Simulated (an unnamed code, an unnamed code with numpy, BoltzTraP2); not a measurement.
## NaCl: Seebeck coefficient, 600 K against p-type doping, fitted and tested on a withheld row

The database entry behind the starting cell differs from later determinations by our own check (an axis about 0.4 % short against later determinations), so it need not match the best structure at ambient conditions.

System: NaCl, 1 Na and 1 Cl in the cell, space group Fm-3m. Cell as run: a = 3.974, b = 3.974, c = 3.974 Å, angles 60.0, 60.0, 60.0°, 2 atoms. From the study “Carriers in NaCl”.

Method: DFT PBE, scalar-relativistic, plane waves, PAW (unnamed code). Settings shared by all rows: cutoff 420 eV, Gaussian occupations. Semilocal functionals usually give gaps that are too small, and light masses that are too light along with them. The cell is held at the given size, where this functional leaves a pressure of 1.0 GPa; gaps, masses and elastic constants belong to that cell. Without spin–orbit coupling the valence top is threefold; the coupling would split off one band and change the heavy-hole masses.

Boltzmann transport in rigid bands with a constant relaxation time, without phonon drag. Mean of the diagonal.

Computed values, one withheld:

| p-type doping (cm⁻³) | Seebeck coefficient, 600 K (μV/K) |
| --- | --- |
| 1.000e17 | ? |
| 1.000e18 | 851.5 |
| 3.000e18 | 756.8 |
| 1.000e19 | 653.1 |
| 3.000e19 | 558.5 |
| 1.000e20 | 455.2 |
| 3.000e20 | 361.8 |
| 1.000e21 | 262.2 |

**Question.** Fit the rows given and predict the Seebeck coefficient, 600 K at p-type doping = 1.000e17 cm⁻³.

**Law.** For a non-degenerate semiconductor the Seebeck coefficient moves by (k/e) ln 10 = 198 μV/K for each decade of carriers, a straight line in log10 n. Only rows with |S| over 200 μV/K (a picked bound, near the onset of degeneracy) and past any maximum of |S| are used. In symbols, S = c0 + c1 log10 n, with Seebeck coefficient, 600 K in μV/K.

**Fit.** Least squares on 7 rows: the means are 19.4901 for log10 n and 557.014 for the value; the sums about the means are Sxx = 7.00091 and Sxy = -1378.04. So c1 = Sxy/Sxx = -196.837 and c0 = 557.014 − c1 × 19.4901 = 4393.4.

| p-type doping (cm⁻³) | log10 n | computed | fit | computed − fit |
| --- | --- | --- | --- | --- |
| 1.000e18 | 18 | 851.5 | 850.33 | 1.17 |
| 3.000e18 | 18.477 | 756.8 | 756.44 | 0.36 |
| 1.000e19 | 19 | 653.1 | 653.50 | -0.40 |
| 3.000e19 | 19.477 | 558.5 | 559.61 | -1.11 |
| 1.000e20 | 20 | 455.2 | 456.66 | -1.46 |
| 3.000e20 | 20.477 | 361.8 | 362.77 | -0.97 |
| 1.000e21 | 21 | 262.2 | 259.82 | 2.38 |

The slope is -197 μV/K a decade, 99 % of the non-degenerate 198.

**Prediction.** At p-type doping = 1.000e17 cm⁻³, log10 n = 17, so the law predicts 1047.17 μV/K. The computed value is 1049.9 μV/K, 2.73 above the prediction (0.3 % of it). The row lies beyond the fitted rows, so this is an extrapolation. The miss is 2.1 times the rms residual of the fit, 1.29.

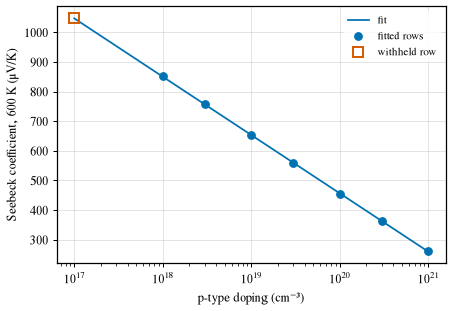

The rows, the fitted law and the withheld row.

Wall times in the study that this comes from, which may hold more runs than are used here (unnamed code, PBE, NaCl, 2 atoms, cutoff 420 eV), all on 4 threads of Arm Neoverse V2, shared host:

| run | k-mesh | dense mesh | wall time |
| --- | --- | --- | --- |
| SCF | 6×6×6 | – | 0.3 s |
| SCF | 8×8×8 | – | 0.45 s |
| SCF, dense-mesh levels and bands, from a saved state | 8×8×8 | 20×20×20 | 1.7 s |
| SCF and states at listed k-points, from a saved state | 8×8×8 | – | 0.93 s |

[Hosts, paths, dates, database ids (printed as entryN), source tags and the programs' standing remarks are cut or masked in the printed files.]
